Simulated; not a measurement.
SiC₂N₄: geometry relaxation (part 1 of 2)

SiC₂N₄ (Pn-3m, 14 atoms in the cell), computed with DFT, PBE, plane-wave PAW, default files, scalar-relativistic, frozen cores, no spin polarisation.

The structure derives from an entry of the Crystallography Open Database. It belongs to a series of runs on one base structure; here: ions relaxed at fixed cell. Figures and captions count atoms from 1; the log counts them from 0 in places.

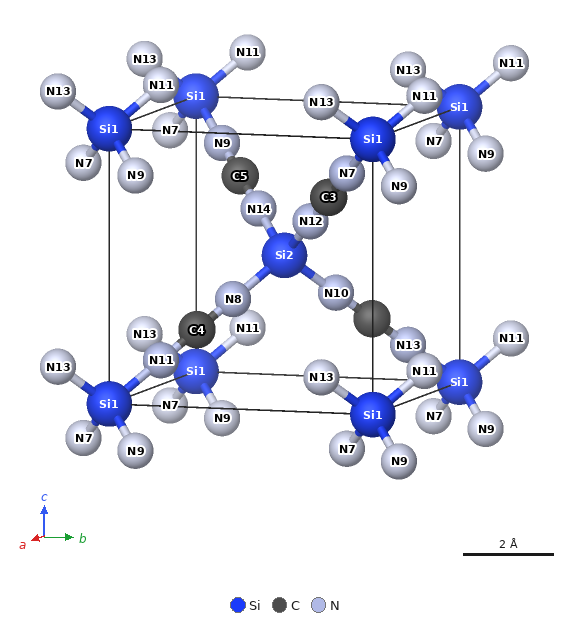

Fig. 1: The input geometry (ball-and-stick view of the cell of the calculation, seen slightly off an axis; neighbours outside the cell are drawn fainter; atoms are numbered from 1 in the order of the input). Near neighbours in the crystal (not all of them lie inside the picture): Si has 4 N at 1.58 Å; C has 2 N at 1.10 Å; N has 1 C at 1.10 Å and 1 Si at 1.58 Å.

## Input file
```yaml
crystal:
  lattice:
    - [6.1885, 0.0, 0.0]
    - [0.0, 6.1885, 0.0]
    - [0.0, 0.0, 6.1885]
  atoms:
    - { symbol: Si, position: [0.0, 0.0, 0.0] }
    - { symbol: Si, position: [0.5, 0.5, 0.5] }
    - { symbol: C, position: [0.75, 0.75, 0.75] }
    - { symbol: C, position: [0.75, 0.25, 0.25] }
    - { symbol: C, position: [0.25, 0.25, 0.75] }
    - { symbol: C, position: [0.25, 0.75, 0.25] }
    - { symbol: "N", position: [0.853, 0.853, 0.853] }
    - { symbol: "N", position: [0.647, 0.353, 0.353] }
    - { symbol: "N", position: [0.147, 0.147, 0.853] }
    - { symbol: "N", position: [0.353, 0.647, 0.353] }
    - { symbol: "N", position: [0.853, 0.147, 0.147] }
    - { symbol: "N", position: [0.647, 0.647, 0.647] }
    - { symbol: "N", position: [0.147, 0.853, 0.147] }
    - { symbol: "N", position: [0.353, 0.353, 0.647] }
kpoints:
  mp_grid: { grid: [5, 5, 5] }
scf:
  occupations: { method: fermi_dirac, width: 0.02 }
hamiltonian:
  xc: pbe
  pseudopotentials: { kind: paw, frozen_core: stored }
output:
  forces: true
  stress: true
  populations: true
  efg: { quadrupole_moments_barn: { "N": 0.02044 } }
relax:
  f_tol: 0.02
  max_steps: 60
```

Launch command:
```bash
dft run input.yaml --threads 1 --pin off --max-ram 3072MiB --backend cpu --events-out ev --progress --plain --runs-dir out
```

## What the program printed
```
Warning: output.stress: scf.convergence.dr2_threshold = 1e-7 eV (the SCF's general default) is looser than the 1.4e-9 eV advised for a printed stress (1e-10 eV for each atom of the cell: 14). What an SCF threshold leaves in a stress goes as its square root, and in the free energy as the threshold itself, and one threshold admits the most on a small cell: of the crystals measured, under no hybrid functional and no lock of the moments, on runs that ended without the residual-converged pass, on stresses that held no estimate of that error, the worst erred by over 100 MPa in a component at 1e-7 eV an atom and by under 5 at 1e-10. Every solve of this run answers to scf.convergence.dr2_threshold, and the tensor of one is reported: a single SCF on the reported geometry and on this run's grids (its basis.xc_grid and basis.ecutrho_ratio typed), with scf.convergence.dr2_threshold at 1.4e-9 eV or tighter, prints it and tightens no other solve. Else set scf.convergence.dr2_threshold to 1.4e-9 eV or tighter. The threshold is an SCF's pass mark: one that does not reach it within its budget of iterations ends unconverged, or closes short of it on a stop that the run arms, and scf.convergence.dr2_threshold's page says what that costs each kind of run
Engine: dft, x86_64-unknown-linux-gnu
Pseudopotentials: kind: paw
Pseudopotential: Si, paw, valence charge 4, recommended cutoff 420 eV (normal), Si.paw
Pseudopotential: C, paw, valence charge 4, recommended cutoff 420 eV (normal), C.paw
Pseudopotential: N, paw, valence charge 5, recommended cutoff 420 eV (normal), N.paw
Functional definition: PBE
  parameter kappa = 0.804
  parameter beta = 0.06672455060314922
  exchange = pbe_x(kappa = kappa, mu = beta*pi^2/3)
  correlation = pbe_c(beta = beta)
Crystal: 14 atoms, lattice volume = 237.004 Å³
Basis set: ecut = 420 eV, 4625 PW (Γ), exchange–correlation on 90×90×90 points (8 copies of the dense FFT grid, shifted against one another)
Bands: 46, of which v1, the nominal top of the filled ones, is band 32 counted from 1 (31 counted from 0)
Symmetry: 48 space group operations
Space group: Pn-3m (ITA 224), of the structure as read, at distance tolerance 6.2e-5 Å
k-points: 10 of 125
Non-local potential: Si, projectors of the file, l = 0: 2, l = 1: 2, l = 2: 2
Non-local potential: C, projectors of the file, l = 0: 2, l = 1: 2, l = 2: 1
Non-local potential: N, projectors of the file, l = 0: 2, l = 1: 2, l = 2: 1
PAW form: soft (Blöchl's): semilocal exchange-correlation on the pseudo side does not see the compensation charge
PAW one-centre angular grid: Si, 110 points (default); XC on 64 Gauss nodes
PAW one-centre angular grid: C, 110 points (default); XC on 64 Gauss nodes
PAW one-centre angular grid: N, 110 points (default); XC on 64 Gauss nodes
Initial density: superposition of atomic densities (neutral atoms: chi_scale 0, normalization atom), corrected by the library's trained network
Initial wavefunctions: pseudopotential atomic-orbital guess
Functional: x = pbe(κ = 0.804, μ = 0.2195149727645171), c = pbe(β = 0.06672455060314922)
SCF iter   1: F=—  HF=-5342.265269 eV  |F-HF|=—  |Δ(HF+E_count)|=         —  Δρ=4.99e-3  dr2=2.91e-2  ethr=1.77e-3  ⟨swp⟩=8.2  Hψ=2399  notcnv=0  defer=15
preconditioner: auto → Resta (q_TF=auto, 2.193 Å⁻¹)  ε∞=2.5  [insulator: Δε(μ)=4.208 eV  Ē_g=15.622 eV  σ=0.020 eV  W_gap=1.00  n_scr=32 (ndim 8)  ℏωp=19.3 eV  f_vac=0.358  D(μ)=0.00/eV (n_scr^D=0)  ε∞_Penn≈2.5]
SCF iter   2: F=—  HF=-5342.279274 eV  |F-HF|=—  |Δ(HF+E_count)|=   1.40e-2  Δρ=2.48e-3  dr2=8.25e-3  ethr=4.55e-5  ⟨swp⟩=2.4  Hψ=790  notcnv=0  defer=74
SCF iter   3: F=—  HF=-5342.285419 eV  |F-HF|=—  |Δ(HF+E_count)|=   6.15e-3  Δρ=3.51e-4  dr2=3.76e-4  ethr=1.29e-5  ⟨swp⟩=2.2  Hψ=750  notcnv=0  defer=74
SCF iter   4: F=—  HF=-5342.285392 eV  |F-HF|=—  |Δ(HF+E_count)|=   2.71e-5  Δρ=1.34e-4  dr2=3.62e-5  ethr=5.88e-7  ⟨swp⟩=2.0  Hψ=632  notcnv=0  defer=74
iter 5 did not close the SCF: its close was put off for the readings that it lacked (scf_convergence_deferred on its scf_iter line)
SCF iter   5: F=-5342.285418 eV  HF=-5342.285416 eV  |F-HF|=2.31e-6  |Δ(HF+E_count)|=   2.36e-5  Δρ=5.22e-5  dr2=6.27e-6  ethr=5.65e-8  ⟨swp⟩=2.0  Hψ=689  notcnv=0  defer=74
SCF iter   6: F=-5342.285420 eV  HF=-5342.285420 eV  |F-HF|=3.25e-7  |Δ(HF+E_count)|=   4.22e-6  Δρ=1.69e-5  dr2=4.72e-7  ethr=9.79e-9  ⟨swp⟩=3.0  Hψ=1687  notcnv=0
SCF 1 converged in 6 iterations: F = -5342.285420 eV  dr2 = 4.72e-7
  greatest PAW one-centre occupation: 0.876 electrons in one spin orbital (limit 2), on the C atom at site 4 (counted from 0), in its partial waves of l = 1
relax step   1: F+E_penalty+E_count = -5342.28542009 eV  Δ(F+E_penalty+E_count) = +0.000e0 eV  max|allowed force component| = 5.171e0 eV/Å  Δτ_max = 0.0000 Å  (6 SCF iters, dr2 threshold 1.00e-5 eV, accepted)
Initial density: handed on by an earlier stage of this run
Initial wavefunctions: those handed on with the density
iter 1 solved again at ethr=1.55e-3 eV; its pass at ethr=3.10e-3 eV (dr2=9.90e-1 eV) is discarded
SCF iter   1: F=—  HF=-5343.994216 eV  |F-HF|=—  |Δ(HF+E_count)|=         —  Δρ=1.77e-2  dr2=9.86e-1  ethr=1.55e-3  ⟨swp⟩=1.0  Hψ=1802  notcnv=0  defer=75
preconditioner: auto → Resta (q_TF=auto, 2.193 Å⁻¹)  ε∞=2.6  [insulator: Δε(μ)=4.094 eV  Ē_g=15.219 eV  σ=0.020 eV  W_gap=1.00  n_scr=32 (ndim 8)  ℏωp=19.3 eV  f_vac=0.362  D(μ)=0.00/eV (n_scr^D=0)  ε∞_Penn≈2.6]
SCF iter   2: F=—  HF=-5343.696744 eV  |F-HF|=—  |Δ(HF+E_count)|=   2.97e-1  Δρ=5.37e-3  dr2=3.79e-2  ethr=1.54e-3  ⟨swp⟩=3.0  Hψ=730  notcnv=0  defer=75
SCF iter   3: F=—  HF=-5343.688273 eV  |F-HF|=—  |Δ(HF+E_count)|=   8.47e-3  Δρ=1.73e-3  dr2=3.05e-3  ethr=5.93e-5  ⟨swp⟩=2.5  Hψ=920  notcnv=0  defer=76
SCF iter   4: F=—  HF=-5343.687886 eV  |F-HF|=—  |Δ(HF+E_count)|=   3.87e-4  Δρ=5.57e-4  dr2=4.49e-4  ethr=4.76e-6  ⟨swp⟩=2.9  Hψ=732  notcnv=0  defer=76
SCF iter   5: F=-5343.687819 eV  HF=-5343.687818 eV  |F-HF|=9.75e-7  |Δ(HF+E_count)|=   6.77e-5  Δρ=5.98e-5  dr2=1.14e-5  ethr=1.56e-7  ⟨swp⟩=3.0  Hψ=1592  notcnv=0
SCF 2 converged in 5 iterations: F = -5343.687819 eV  dr2 = 1.14e-5
  greatest PAW one-centre occupation: 0.834 electrons in one spin orbital (limit 2), on the N atom at site 12 (counted from 0), in its partial waves of l = 0
relax step   2: F+E_penalty+E_count = -5343.68781885 eV  Δ(F+E_penalty+E_count) = -1.402e0 eV  max|allowed force component| = 1.596e-1 eV/Å  Δτ_max = 0.0386 Å  (5 SCF iters, dr2 threshold 1.00e-4 eV, accepted)
SCF iter   1: F=—  HF=-5343.689639 eV  |F-HF|=—  |Δ(HF+E_count)|=         —  Δρ=5.49e-4  dr2=9.17e-4  ethr=1.56e-5  ⟨swp⟩=4.6  Hψ=1002  notcnv=0  defer=76
preconditioner: auto → Resta (q_TF=auto, 2.193 Å⁻¹)  ε∞=2.6  [insulator: Δε(μ)=4.182 eV  Ē_g=15.275 eV  σ=0.020 eV  W_gap=1.00  n_scr=32 (ndim 8)  ℏωp=19.3 eV  f_vac=0.356  D(μ)=0.00/eV (n_scr^D=0)  ε∞_Penn≈2.6]
SCF iter   2: F=—  HF=-5343.689266 eV  |F-HF|=—  |Δ(HF+E_count)|=   3.73e-4  Δρ=1.67e-4  dr2=4.56e-5  ethr=1.43e-6  ⟨swp⟩=2.8  Hψ=895  notcnv=0  defer=76
SCF iter   3: F=—  HF=-5343.689255 eV  |F-HF|=—  |Δ(HF+E_count)|=   1.07e-5  Δρ=5.80e-5  dr2=5.87e-6  ethr=7.12e-8  ⟨swp⟩=2.0  Hψ=689  notcnv=0  defer=76
SCF iter   4: F=-5343.689255 eV  HF=-5343.689255 eV  |F-HF|=1.08e-7  |Δ(HF+E_count)|=   3.04e-7  Δρ=1.83e-5  dr2=1.20e-6  ethr=2.49e-9  ⟨swp⟩=4.4  Hψ=1464  notcnv=0
SCF 3 converged in 4 iterations: F = -5343.689255 eV  dr2 = 1.20e-6
  greatest PAW one-centre occupation: 0.834 electrons in one spin orbital (limit 2), on the N atom at site 13 (counted from 0), in its partial waves of l = 0
relax step   3: F+E_penalty+E_count = -5343.68925476 eV  Δ(F+E_penalty+E_count) = -1.436e-3 eV  max|allowed force component| = 8.497e-3 eV/Å  Δτ_max = 0.0012 Å  (4 SCF iters, dr2 threshold 1.59e-6 eV, accepted)
iter 1 solved again at ethr=1.88e-9 eV; its pass at ethr=3.10e-3 eV (dr2=1.20e-6 eV) is discarded
SCF iter   1: F=—  HF=-5343.689260 eV  |F-HF|=—  |Δ(HF+E_count)|=         —  Δρ=1.83e-5  dr2=1.20e-6  ethr=1.88e-9  ⟨swp⟩=1.0  Hψ=1200  notcnv=0  defer=76
preconditioner: auto → Resta (q_TF=auto, 2.193 Å⁻¹)  ε∞=2.6  [insulator: Δε(μ)=4.186 eV  Ē_g=15.277 eV  σ=0.020 eV  W_gap=1.00  n_scr=32 (ndim 8)  ℏωp=19.3 eV  f_vac=0.356  D(μ)=0.00/eV (n_scr^D=0)  ε∞_Penn≈2.6]
SCF iter   2: F=—  HF=-5343.689255 eV  |F-HF|=—  |Δ(HF+E_count)|=   5.42e-6  Δρ=1.13e-5  dr2=4.41e-7  ethr=1.88e-9  ⟨swp⟩=2.0  Hψ=435  notcnv=0  defer=76
SCF iter   3: F=-5343.689255 eV  HF=-5343.689255 eV  |F-HF|=6.40e-8  |Δ(HF+E_count)|=   7.67e-8  Δρ=5.98e-6  dr2=9.43e-8  ethr=1.56e-10  ⟨swp⟩=3.0  Hψ=1839  notcnv=0
SCF 4 converged in 3 iterations: F = -5343.689255 eV  dr2 = 9.43e-8
relax step   4: F+E_penalty+E_count = -5343.68925488 eV  Δ(F+E_penalty+E_count) = -1.166e-7 eV  max|allowed force component| = 8.572e-3 eV/Å  Δτ_max = 0.0000 Å  (3 SCF iters, accepted)
```

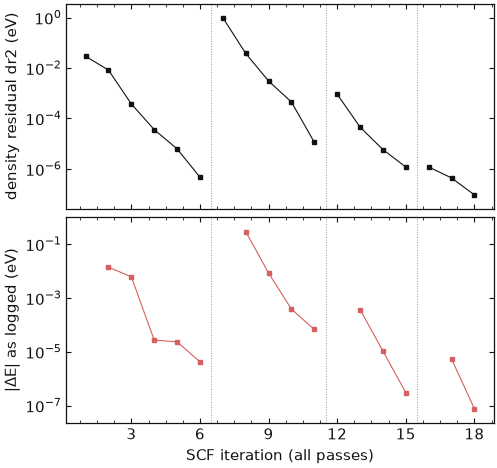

Fig. 2: Convergence of the self-consistent field: density residual dr2 and size of the energy change against the SCF iteration. The dotted lines part the SCF passes of the relaxation: geometry steps, rejected trials and re-solves on a re-selected basis. The passes take 6, 5, 4 and 3 iterations.

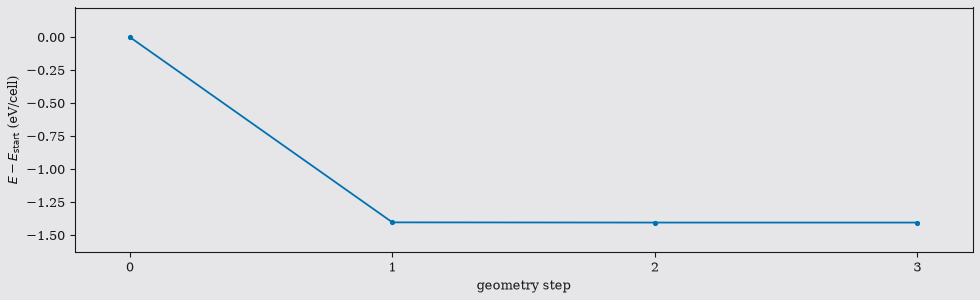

Fig. 3: Progress of the relaxation, step by step (the first geometry is step 0 here and step 1 in the log).

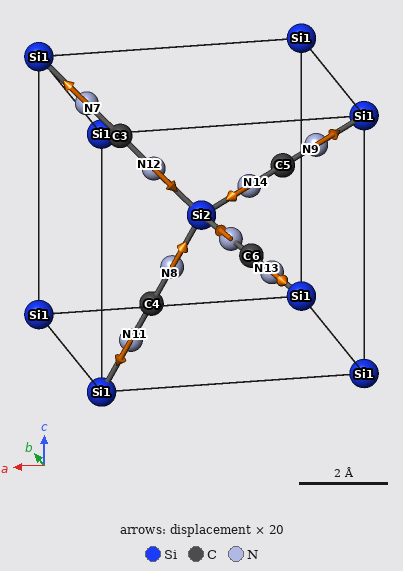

Fig. 4: The starting structure with the displacements as orange arrows, magnified 20 times (ball-and-stick view of the cell of the calculation, seen at an oblique angle). The largest moves, 0.040 Å, are those of 8 atoms (N7, N8, N9, N10 and others). C and Si stay in place. The cell doesn't change. Among the contacts that change: C3–N12 1.104 → 1.144 Å, Si1–N11 1.576 → 1.536 Å. The space group stays Pn-3m (No. 224). Over 3 geometry steps the energy falls by 1.404 eV per cell of the calculation. The largest force component goes from 5.2 to 0.0086 eV/Å. (Atoms are counted from 1 in the order of the input.)

```
NSCF: frozen V_eff on 10 k-points
the band table was solved once a step of the walk had ended and its energy, with any forces and stress, was formed, with the checks that follow a solve (2649 applications of the Hamiltonian). They found nothing against the state; the energy, forces and stress were not computed again (output.eigenvalues in the input reference)
SCF converged after 3 iterations
Free energy (F): -5343.689255 eV
Harris-Foulkes:  -5343.689255 eV  (|F-HF|=6.40e-8)
Internal energy: -5343.689255 eV  (E = F + TS)
E sigma→0 (E₀):  -5343.689255 eV
Fermi energy:    2.775181 eV
--- Per-component energies (eV) ---
  E_band       = -500.093949
  E_kinetic    = 1576.628633
  E_local      = -4957.125169  (includes V_loc(G=0)·N_el)
  E_nonlocal   = 560.249121
  E_hartree    = 1739.609751
  E_xc         = -791.812024
  E_vxc        = -951.827447  (∫ρ·V_xc dr)
  E_paw        = -2460.739412  (= ΣΔE_a)
  E_vpaw       = -207.247403  (= ΣTr[D̂ρ^β])
  E_aug_tail   = 0.000937  (compensation charges beyond the density's cutoff)
  E_ewald      = -1010.501090
  E_smearing   = -0.000000  (= −TS)
  E_closure    = 0.000000  (closes the sum)
  Σ components = -5343.689255   (vs F -5343.689255, Δ=0.00e0)
--- Forces (eV/Å), atoms counted from 1 ---
  atom   1  Si    -0.00000000     0.00000000    -0.00000000
  atom   2  Si     0.00000000    -0.00000000     0.00000000
  atom   3  C      0.00000000    -0.00000000     0.00000000
  atom   4  C      0.00000000    -0.00000000    -0.00000000
  atom   5  C      0.00000000    -0.00000000     0.00000000
  atom   6  C      0.00000000    -0.00000000     0.00000000
  atom   7  N      0.00857227     0.00857227     0.00857227
  atom   8  N     -0.00857227     0.00857227     0.00857227
  atom   9  N     -0.00857227    -0.00857227     0.00857227
  atom  10  N      0.00857227    -0.00857227     0.00857227
  atom  11  N      0.00857227    -0.00857227    -0.00857227
  atom  12  N     -0.00857227    -0.00857227    -0.00857227
  atom  13  N     -0.00857227     0.00857227    -0.00857227
  atom  14  N      0.00857227     0.00857227    -0.00857227
  max |Σ_I F_I| component: 1.21e-17 eV/Å
```

The run behind this (14 atoms in its input) needed 17 s on one thread of Intel Xeon 6975P-C (Granite Rapids), with a peak memory of 0.53 GiB. The host was shared with other jobs. The program was a development build.
